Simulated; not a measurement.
# PI₃: crystal structure

PI₃, hexagonal, space group P6₃ (No. 173), with a = 7.272 Å and c = 7.639 Å. Cell and atoms were relaxed with r²SCAN.

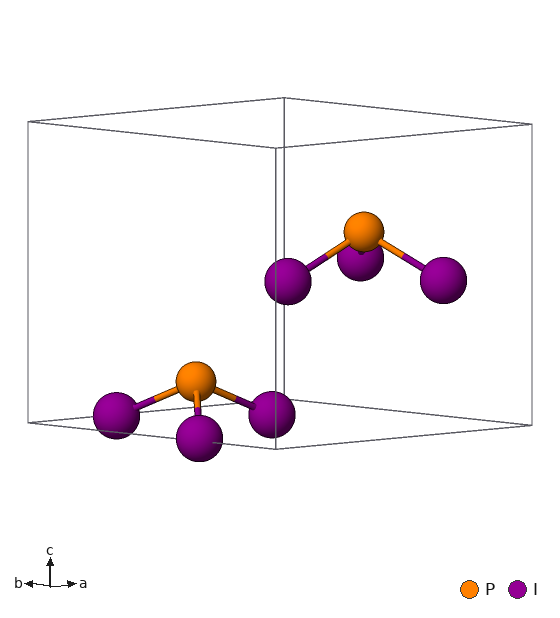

Thin lines mark the conventional cell.

Around each P lie three I, 2.48 Å away. Each I is bound to one P. The bonds drawn end within small groups of atoms, which aren't bound to one another.

The conventional cell holds 2 formula units in 349.9 Å³, which makes a density of 3.91 g/cm³. The structure is taken as given: this run doesn't tell whether it is the form that the compound takes at room conditions.

Run time: 2.8 min on 1 thread of Arm Neoverse V2, shared host (cell relaxation, r2SCAN, PI3, 8 atoms, k-mesh 4×4×4, cutoff 500 eV).
